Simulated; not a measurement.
**Optical spectrum of MgI2, level by level**

Settings are changed, step by step, from a base run on MgI2.

Calculated with an electronic-structure code; DFT, PBE, plane-wave PAW, default files, scalar-relativistic, independent-particle optical response without local fields.

In doubt: masses and optical values from hybrid runs of this build are listed as unsure, which bears on optical spectra.

**1. Starting point**

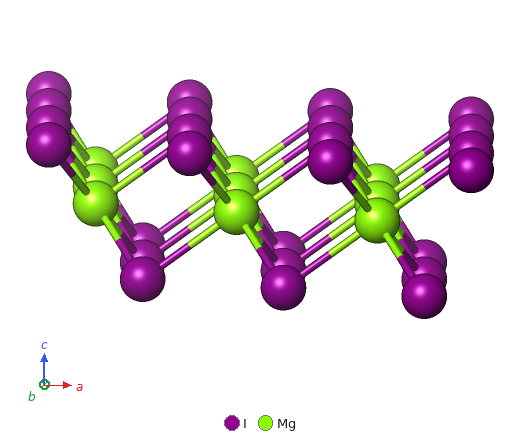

The starting structure, seen nearly edge on (iodine purple, magnesium green). 3×3×1 cells are drawn. Bonds to atoms that aren't drawn are left out. Some periodic images of atoms are drawn too.

The cell holds 3 atoms: 2 I and 1 Mg. Its edges and angles: a = 4.140 Å, b = 4.140 Å, c = 30.680 Å, α = 90.0°, β = 90.0°, γ = 120.0°. It derives from MgI2. One layer cut from layered MgI2. Vacuum lies along c. The height across the vacuum is the one that the program set for its solve, not the one typed.

**2. Relaxation**

The structure was built or cut out here, so it is relaxed before any spectrum is computed.

This step: DFT, PBE, plane-wave PAW, default files, scalar-relativistic, relaxation.

File input.yaml:

```yaml
crystal:
  lattice:
    - [4.14, 0.0, 0.0]
    - [-2.07, 3.58534517, 0.0]
    - [0.0, 0.0, 19.44]
  atoms:
    - { symbol: I, position: [0.0, 0.0, 0.58847737] }
    - { symbol: I, position: [0.66666667, 0.33333333, 0.41152263] }
    - { symbol: Mg, position: [0.33333333, 0.66666667, 0.5] }
  periodic: [true, true, false]
kpoints:
  mp_grid: { grid: [8, 8, 1] }
scf:
  occupations: { method: fermi_dirac, width: 0.05 }
hamiltonian:
  xc: pbe
  pseudopotentials: { kind: paw }
output:
  forces: true
  stress: true
relax:
  f_tol: 0.02
  max_steps: 50
  cell: {}
```

Launch:

```
$ dft run input.yaml --threads 4 --pin off --max-ram 8192MiB --backend cpu --events-out ev --progress --plain --runs-dir out
```

Numbers of over 12 decimals in the logs are rounded to 6 here.

The log of the run:

```text
[...]
F+E_penalty+E_count = -16952.81553271 eV   max|allowed force component| = 1.106e-3 eV/Å   (the final SCF, on the basis selected at the relaxed cell)
  cell:  # Å, volume = 468.7094 Å³
    - [4.200092, 0, 0]
    - [-2.100046, 3.637387, 0]
    - [0, 0, 30.680000]
  atoms:
    - { symbol: I, position: [-1.3740241915386052e-18, 0, 0.371435] }
    - { symbol: I, position: [0.666667, 0.333333, 0.262202] }
    - { symbol: Mg, position: [0.333333, 0.666667, 0.316819] }
[key lines of the parts left out:]
SCF converged after 7 iterations
Free energy (F): -16952.815533 eV
Fermi energy:    -4.618861 eV
P = ½ c Tr σ = 0.0446 N/m
```

The job ended after 7.8 s (4 threads of Arm Neoverse V2, shared host; peak memory 0.76 GiB).

With the open boundary the program solves in a cell lengthened to 30.7 Å along the normal; volumes below are of that cell.

Step by step:

```csv
step,energy less that of the first step (eV),largest force component (eV/Å),volume (Å³)
1,0.0000,0.1154,455.39
2,-0.0075,0.1176,464.48
3,-0.0102,0.0377,464.99
4,-0.0114,0.0011,468.71
5*,-0.0116,0.0011,468.71
```

Relaxation steps marked * repeat the geometry before them on a plane-wave basis chosen anew for their cell, so energy and pressure can jump there.

The run keeps the 12 symmetry operations that it works with, so distortions that break them were not tested.

```csv
cell as run,before,after,change
a (Å),4.140,4.200,+1.5 %
b (Å),4.140,4.200,+1.5 %
```

The atoms that moved most (Å, along periodic axes as changes of fractional coordinates times the final cell, across vacuum about the mean position):

```csv
atom,dx,dy,dz,length
I1,0.000,0.000,-0.044,0.044
I2,0.000,0.000,0.044,0.044
```

The relaxed structure:

```xyz
3
Lattice="4.2001 0.0000 0.0000 -2.1000 3.6374 0.0000 0.0000 0.0000 30.6800" Properties=species:S:1:pos:R:3
I     0.0000    0.0000   11.3956
I     2.1000    1.2125    8.0444
Mg    0.0000    2.4249    9.7200
```

The relaxation ends with a largest force component of 0.0011 eV/Å.

**3. Spectrum**

With the density converged, the vertical transitions are summed over the zone.

This step: DFT, PBE, plane-wave PAW, default files, scalar-relativistic, independent-particle optical response without local fields.

File input.yaml:

```yaml
crystal:
  lattice:
    - [4.2000923368, 0.0, 0.0]
    - [-2.1000461684, 3.6373866619, 0.0]
    - [0.0, 0.0, 18.35]
  atoms:
    - { symbol: I, position: [0.0, 0.0, 0.5913148473] }
    - { symbol: I, position: [0.6666666667, 0.3333333333, 0.4086851527] }
    - { symbol: Mg, position: [0.3333333333, 0.6666666667, 0.5] }
kpoints:
  mp_grid: { grid: [7, 7, 1] }
scf:
  occupations: { method: fixed }
hamiltonian:
  xc: pbe
  pseudopotentials: { kind: paw }
output:
  optics:
    e_range: [0, 12]
    de: 0.05
    sigma: 0.05
    nscf_kmesh: { grid: [15, 15, 1] }
    bands: { spectra_wanted_up_to: 12 }
```

The log of the run:

```text
[...]
Crystal: 3 atoms, lattice volume = 280.340 Å³
Basis set: ecut = 420 eV, 5407 PW (Γ)
Bands: 27, of which v1, the nominal top of the filled ones, is band 22 counted from 1 (21 counted from 0)
[...]
k-points: 8 of 49
[...]
SCF 1 converged in 9 iterations: F = -16952.815384 eV  dr2 = 3.62e-12
[...]
SCF converged after 9 iterations
Free energy (F): -16952.815384 eV
[...]
Fermi energy:    -2.351766 eV
[...]
(head of the table of spectra)
# eps_inf(xx yy zz) = 2.450763 2.450763 2.270100
# eps_inf_bands = all
# eps_inf_summed_bands(xx yy zz) = 2.415954 2.415954 2.235619
# eps_inf_completed(xx yy zz) = 2.450763 2.450763 2.270100
# k_sum = mesh_cells
# eps2_relative_error = 0.0017
# eps_inf_relative_error = 0.0039
# f_sum_n_eff(xx yy zz) = 17.578482 17.578482 17.597291 of n_electrons = 44.000000
# f_sum_n_eff_momentum_only(xx yy zz) = 13.796413 13.796413 13.773624
# n_bands = 58
# n_bands_set_by = photon_energy
# valid_up_to_ev = 16.554721
# evaluated_top_ev = 93.600000
# all_electron_strengths = true
# band_completion = completed
# lanczos_steps = 9
# wanted_up_to_ev = 12.000000
# change_inside_cells = 0.0005 (estimated)
```

Elapsed: 28 s, on 4 threads; peak memory 1.1 GiB.

This step gave:

- static polarisability along x: 2.118 Å
- onset (0.5 % absorbance, or the direct gap if higher): 3.996 eV
- strongest absorbance peak: 7.306 eV
- peak absorbance: 22.81 %
- least direct gap on the mesh: 3.996 eV
- bands summed: 58
- spectra valid up to: 16.55 eV
- program's estimate of the k-sum error in Im epsilon: 0.17 %
- electrons in the f-sum: 17.58

The absorbance of the free sheet, E ∥ x or y has structure finer than the step of the table below, so its rows give means over 1 eV, whole bins alone (the curve runs from 0 to 12 eV). Peaks (eV: height): 5.3: 17.9, 5.9: 21.2, 6.5: 17.7, 7.3: 22.8, 8.0: 18.2.

The absorbance of the free sheet, E ∥ x or y by photon energy; means over each step:

```csv
photon energy (eV),"absorbance of the free sheet, E ∥ x or y (%)"
3,0
4,1.41
5,10.2
6,14.6
7,17.7
8,14.7
9,7.69
10,6.73
11,5.61
```

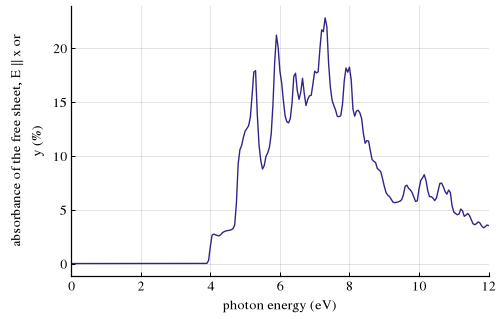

Absorbance of the free sheet, E ∥ x or y against photon energy.

**4. PBE on a coarse mesh, 6×6×1**

A hybrid is affordable only on a coarse mesh and without interpolation, so the base functional is run as a yardstick in that way too.

input.yaml, the sections that differ from step 3:

```yaml
kpoints:
  mp_grid: { grid: [4, 4, 1] }
scf:
  occupations: { method: fixed }
  n_extra_bands: 16
output:
  optics:
    e_range: [0, 12]
    de: 0.05
    sigma: 0.15
    nscf_kmesh: { grid: [6, 6, 1] }
    kdotp_interpolation: "off"
    bands: scf
# crystal, hamiltonian: as in step 3
```

The log of the run:

```text
[...]
Crystal: 3 atoms, lattice volume = 280.340 Å³
Basis set: ecut = 420 eV, 5407 PW (Γ)
Bands: 38, of which v1, the nominal top of the filled ones, is band 22 counted from 1 (21 counted from 0)
[...]
k-points: 4 of 16
[...]
SCF 1 converged in 11 iterations: F = -16952.794117 eV  dr2 = 4.10e-13
[...]
SCF converged after 11 iterations
Free energy (F): -16952.794117 eV
[...]
Fermi energy:    -2.344898 eV
[...]
(head of the table of spectra)
# eps_inf(xx yy zz) = 2.393682 2.393682 2.186222
# eps_inf_bands = summed_by_request
# eps_inf_summed_bands(xx yy zz) = 2.393682 2.393682 2.186222
# k_sum = mesh_points (output.optics.kdotp_interpolation: off)
# eps_inf_relative_error = 0.0235
# f_sum_n_eff(xx yy zz) = 14.415848 14.415848 14.180419 of n_electrons = 44.000000
# f_sum_n_eff_momentum_only(xx yy zz) = 12.248488 12.248488 12.004872
# n_bands = 38
# valid_up_to_ev = 10.574815
# loss_band_truncation_warned_of = loss_summed_bands_xx loss_summed_bands_yy loss_summed_bands_zz
# evaluated_top_ev = 88.200000
# all_electron_strengths = true
```

The job ended after 2.6 s (4 threads; peak memory 0.48 GiB; 8.1 s of CPU time).

This step gave:

| Quantity | Value |
| --- | --- |
| static polarisability along x | 2.035 Å |
| least direct gap on the mesh | 3.992 eV |
| bands summed | 38 |
| spectra valid up to | 10.57 eV |
| electrons in the f-sum | 14.42 |

The sum runs over mesh points 0.29 Å⁻¹ apart with no interpolation, so peaks are partly noise of the mesh and static values carry its error.

The runs together. Absorbance of the free sheet against photon energy; read off at these points:

```csv
photon energy (eV),base run (%),"PBE on a coarse mesh, 6×6×1 (%)"
3.0,0,0
4.0,1.58,4.47
5.0,12.3,16.1
5.3,17.9,8.69
6.0,17.8,21.2
6.4,17.4,10.9
7.0,17.8,16.7
7.3,22.8,23.6
8.0,18.2,22.1
9.0,7.18,5.50
10.0,6.93,5.22
11.0,4.77,-
12.0,3.52,-
```

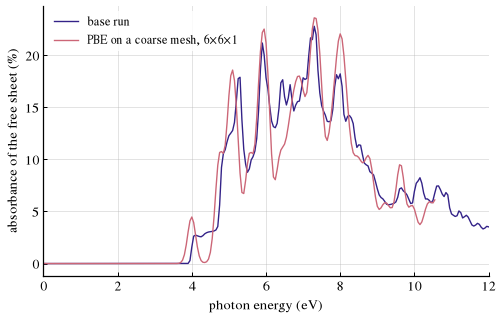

Absorbance of the free sheet, plotted against photon energy.

The static polarisability goes from 2.12 to 2.04 Å and the least direct gap hardly moves (3.996 to 3.992 eV), in 9.1 % of the base run's time. The lines are 0.15 eV wide here and 0.05 eV there, which moves peaks by itself.

**5. Hybrid HSE06**

A hybrid functional mixes in exact exchange, which opens the gap towards quasiparticle values at a higher cost.

This step: DFT, HSE06, plane-wave PAW, default files, scalar-relativistic, independent-particle optical response without local fields.

Edit input.yaml of step 4 so:

```diff
@@ -15,3 +15,3 @@
 hamiltonian:
-  xc: pbe
+  xc: hse06
   pseudopotentials: { kind: paw }
@@ -23,3 +23,2 @@
     nscf_kmesh: { grid: [6, 6, 1] }
-    kdotp_interpolation: "off"
     bands: scf
```

The log of the run:

```text
[...]
Crystal: 3 atoms, lattice volume = 280.340 Å³
Basis set: ecut = 420 eV, 5407 PW (Γ)
Bands: 38, of which v1, the nominal top of the filled ones, is band 22 counted from 1 (21 counted from 0)
[...]
k-points: 4 of 16
[...]
SCF 4 converged in 3 iterations: F = -16962.693262 eV  dr2 = 2.04e-12
[...]
Free energy (F): -16962.693262 eV
[...]
Fermi energy:    -3.019301 eV
[...]
(head of the table of spectra)
# eps_inf(xx yy zz) = 2.109983 2.109983 1.972714
# eps_inf_bands = summed_by_request
# eps_inf_summed_bands(xx yy zz) = 2.109983 2.109983 1.972714
# k_sum = mesh_points (a hybrid's exchange is known at the k-points alone)
# f_sum_n_eff(xx yy zz) = 15.644734 15.644734 15.399421 of n_electrons = 44.000000
# f_sum_n_eff_momentum_only(xx yy zz) = 10.683769 10.683769 10.491312
# n_bands = 38
# valid_up_to_ev = 8.913600
[...]
# evaluated_top_ev = 94.150000
# all_electron_strengths = true
```

Elapsed: 5.9 min, on 4 threads; peak memory 2 GiB; 23 min of CPU time.

This step gave:

```
static polarisability along x : 1.621 Å
least direct gap on the mesh  : 5.014 eV
spectra valid up to           : 8.914 eV
electrons in the f-sum        : 15.64
```

The sum runs over mesh points 0.29 Å⁻¹ apart with no interpolation, so peaks are partly noise of the mesh and static values carry its error.

The runs together. The absorbance of the free sheet by photon energy; read off at these points:

```csv
photon energy (eV),yardstick (%),hybrid HSE06 (%)
3.50,8.6e-5,0
4.00,4.47,0
4.50,1.07,3.2e-5
5.00,16.1,4.34
5.10,18.6,3.27
5.50,9.58,0.468
6.00,21.2,13.4
6.50,11.5,9.55
6.90,18.0,19.2
7.00,16.7,20.0
7.30,23.6,9.40
7.50,17.1,13.6
8.00,22.1,18.6
8.35,10.6,26.3
8.50,10.2,19.2
9.00,5.50,-
9.50,7.10,-
10.00,5.22,-
10.50,5.82,-
```

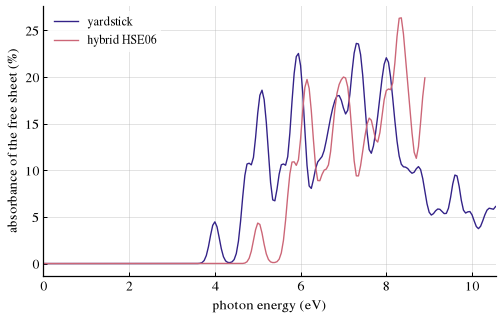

Absorbance of the free sheet, plotted against photon energy.

Against “PBE on a coarse mesh, 6×6×1”: The static polarisability goes from 2.04 to 1.62 Å and the least direct gap goes from 3.99 to 5.01 eV, at 137 times that run's time.

**6. Spin-orbit coupling**

Spin-orbit coupling splits p, d and f bands, most on heavy atoms, and doubles the states to solve for.

This step: DFT, PBE, plane-wave PAW, default files, with spin-orbit coupling, independent-particle optical response without local fields.

File input.yaml:

```yaml
crystal:
  lattice:
    - [4.2000923368, 0.0, 0.0]
    - [-2.1000461684, 3.6373866619, 0.0]
    - [0.0, 0.0, 18.35]
  atoms:
    - { symbol: I, position: [0.0, 0.0, 0.5913148473] }
    - { symbol: I, position: [0.6666666667, 0.3333333333, 0.4086851527] }
    - { symbol: Mg, position: [0.3333333333, 0.6666666667, 0.5] }
kpoints:
  mp_grid: { grid: [7, 7, 1] }
scf:
  occupations: { method: fixed }
hamiltonian:
  xc: pbe
  pseudopotentials: { kind: paw_fr }
magnetization:
  noncollinear: true
  spin_orbit: true
output:
  optics:
    e_range: [0, 12]
    de: 0.05
    sigma: 0.05
    nscf_kmesh: { grid: [15, 15, 1] }
    bands: { spectra_wanted_up_to: 12 }
```

The log of the run:

```text
[...]
Crystal: 3 atoms, lattice volume = 280.340 Å³
Basis set: ecut = 420 eV, 5407 PW (Γ)
Bands: 54, of which v1, the nominal top of the filled ones, is band 44 counted from 1 (43 counted from 0)
[...]
k-points: 8 of 49
[...]
SCF 1 converged in 10 iterations: F = -16958.927536 eV  dr2 = 5.49e-12
[...]
SCF converged after 10 iterations
Magnetization: |M| = 0.0000 μB,  M = (+0.0000, +0.0000, +0.0000) μB
[...]
Free energy (F): -16958.927536 eV
[...]
Fermi energy:    -1.994394 eV
[...]
(head of the table of spectra)
# eps_inf(xx yy zz) = 2.464953 2.464953 2.276182
# eps_inf_bands = all
# eps_inf_summed_bands(xx yy zz) = 2.430532 2.430532 2.242018
# eps_inf_completed(xx yy zz) = 2.464953 2.464953 2.276182
# k_sum = mesh_cells
# eps2_relative_error = 0.0014
# eps_inf_relative_error = 0.0038
# f_sum_n_eff(xx yy zz) = 17.625780 17.625780 17.642804 of n_electrons = 44.000000
# f_sum_n_eff_momentum_only(xx yy zz) = 13.796858 13.796858 13.773679
# n_bands = 117
# n_bands_set_by = photon_energy
# valid_up_to_ev = 16.953687
# evaluated_top_ev = 93.700000
# all_electron_strengths = true
# band_completion = completed
# lanczos_steps = 9
# wanted_up_to_ev = 12.000000
# change_inside_cells = 0.0004 (estimated)
```

Run time: 5.2 min. Hardware: 4 threads; peak memory 2.5 GiB; 19 min of CPU time.

Read-outs, printed or worked out from the files:

```
static polarisability along x                         : 2.139 Å
onset (0.5 % absorbance, or the direct gap if higher) : 3.649 eV
strongest absorbance peak                             : 6.996 eV
peak absorbance                                       : 21.55 %
least direct gap on the mesh                          : 3.649 eV
bands summed                                          : 117
spectra valid up to                                   : 16.95 eV
program's estimate of the k-sum error in Im epsilon   : 0.14 %
electrons in the f-sum                                : 17.63
```

The absorbance of the free sheet has structure finer than the step of the table below, so its rows give means over 1 eV, whole bins alone (the curve runs from 0 to 12 eV). Peaks (eV: height): base run 5.3: 17.9, 5.9: 21.2, 6.5: 17.7, 7.3: 22.8, 8.0: 18.2; spin-orbit coupling 5.2: 14.0, 5.7: 18.6, 6.2: 15.5, 7.0: 21.5, 7.5: 20.4.

The runs together. The absorbance of the free sheet by photon energy; means over each step:

```csv
photon energy (eV),base run (%),spin-orbit coupling (%)
3,0,0
4,1.41,1.79
5,10.2,10.2
6,14.6,14.2
7,17.7,17.6
8,14.7,14.4
9,7.69,8.07
10,6.73,7.03
11,5.61,5.47
```

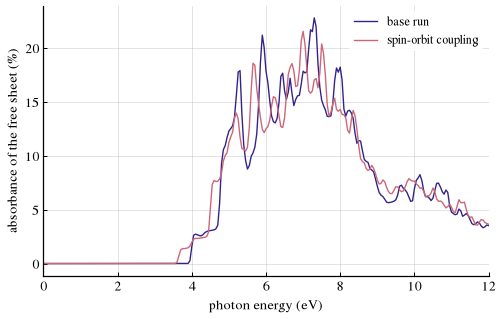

Absorbance of the free sheet against photon energy.

The static polarisability goes from 2.12 to 2.14 Å, the least direct gap goes from 4.00 to 3.65 eV, the onset goes from 4.00 to 3.65 eV and the strongest peak goes from 7.31 to 7.00 eV, at 11 times the base run's time.

**7. One more variant**

In this try the input is made faulty on purpose, to show what that does.

This step: DFT, PBE, plane-wave PAW, default files, scalar-relativistic, independent-particle optical response without local fields.

input.yaml, the sections that differ from step 6:

```yaml
scf:
  occupations: { method: fixed }
  max_iter: 60
hamiltonian:
  xc: pbe
  pseudopotentials: { kind: paw }
output:
  optics:
    e_range: [0, 12]
    de: 0.05
    sigma: 0.05
    nscf_kmesh: { grid: [1, 1, 1] }
    bands: { spectra_wanted_up_to: 12 }
    kdotp_interpolation: "off"
# crystal, kpoints: as in step 6
# magnetization: removed
```

The log of the run:

```text
[...]
Crystal: 3 atoms, lattice volume = 280.340 Å³
Basis set: ecut = 420 eV, 5407 PW (Γ)
Bands: 27, of which v1, the nominal top of the filled ones, is band 22 counted from 1 (21 counted from 0)
Symmetry: 12 space group operations
[...]
k-points: 8 of 49
[...]
SCF iter   1: F=—  HF=-16952.814925 eV  |F-HF|=—  |Δ(HF+E_count)|=         —  Δρ=5.76e-4  dr2=1.76e-3  ethr=1.77e-3  ⟨swp⟩=6.4  Hψ=907  notcnv=0  defer=22
[...]
SCF iter   9: F=-16952.815384 eV  HF=-16952.815384 eV  |F-HF|=3.64e-12  |Δ(HF+E_count)|=  1.09e-11  Δρ=3.60e-8  dr2=3.62e-12  ethr=1.00e-12  ⟨swp⟩=15.0  Hψ=1396  notcnv=0
SCF 1 converged in 9 iterations: F = -16952.815384 eV  dr2 = 3.62e-12
[...]
NSCF: frozen V_eff on 1 k-points
WARN: output.optics: on 2 of the rows wanted, those up to 12.000 eV, the energy-loss function is not bounded in the bands left out, and is left empty along some axis. In full: what the bands over the 58 summed would add to eps1, eps2 and the energy-loss function is held between a lower and an upper bound (17 Lanczos steps). eps1, eps2 and their loss function (loss_summed_bands) are given on every row as the summed ba [...]
SCF converged after 9 iterations
Free energy (F): -16952.815384 eV
[...]
Internal energy: -16952.815384 eV  (E = F + TS)
E sigma→0 (E₀):  -16952.815384 eV
Fermi energy:    -2.351766 eV
[...]
--- Band table (eV; the first three rows and the last of 8) ---
  k-point 0: bands = [... 18 lower, -2.6197, -2.6197, -2.3518, -2.3518, 1.6439, 2.5588, 3.7098, 3.7878, ... 1 higher]
  k-point 1: bands = [... 18 lower, -2.9399, -2.8380, -2.7982, -2.4025, 2.1957, 3.1251, 3.6636, 3.8493, ... 1 higher]
  k-point 2: bands = [... 18 lower, -3.6703, -3.2017, -2.8292, -2.5859, 1.9584, 3.1949, 3.8078, 4.4798, ... 1 higher]
  k-point 7: bands = [... 18 lower, -4.4992, -3.9551, -3.1863, -2.9075, 2.1029, 3.9289, 4.3760, 5.2471, ... 1 higher]
```

It took 2.7 s on 4 threads; peak memory 0.53 GiB; 8.3 s of CPU time.

The column dr2 measures how far the density is from self-consistency, as an energy; F and HF (Harris–Foulkes) agree once it is small.

The run finished. A setting was moved off its sound value on purpose, so it serves as a test and not as the result.

The fault put into the input: one k-point with the interpolation off (output.optics.kdotp_interpolation = "off" and output.optics.nscf_kmesh.grid = [1, 1, 1]).

The cure is to go back to the base run's input.

The static polarisability goes from 2.12 to 6.38 Å and the least direct gap stays at 4.00 eV, in 9.5 % of the base run's time.

The runs together. Table of absorbance of the free sheet by photon energy; read off at these points:

```csv
photon energy (eV),sound run (%),this run (%)
3.50,0,0
4.00,1.58,40.6
4.50,3.06,0
5.00,12.3,0.00123
5.30,17.9,0.967
5.50,8.77,0
5.90,21.2,0.00123
6.00,17.8,8.50
6.50,16.0,0.141
7.00,17.8,42.4
7.30,22.8,6.2e-5
7.50,15.2,0
8.00,18.2,0.0266
8.15,13.7,43.3
8.50,11.4,-
9.00,7.18,-
9.50,5.92,-
10.00,6.93,-
10.50,6.06,-
11.00,4.77,-
11.50,4.09,-
12.00,3.52,-
```

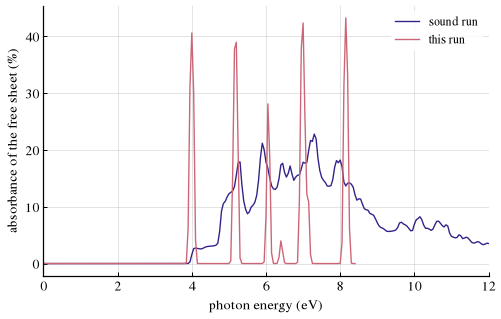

Absorbance of the free sheet against photon energy.

(Part 1 of 2 ends here.)

[Logs are printed without paths, hosts, clocks, repeated set-up lines and the standing remarks that a program may print on its own settings, such as how far it seeks lower states.]

[Hosts, paths, dates, database ids (printed as entryN), source tags and the programs' standing remarks are cut or masked in the printed files.]
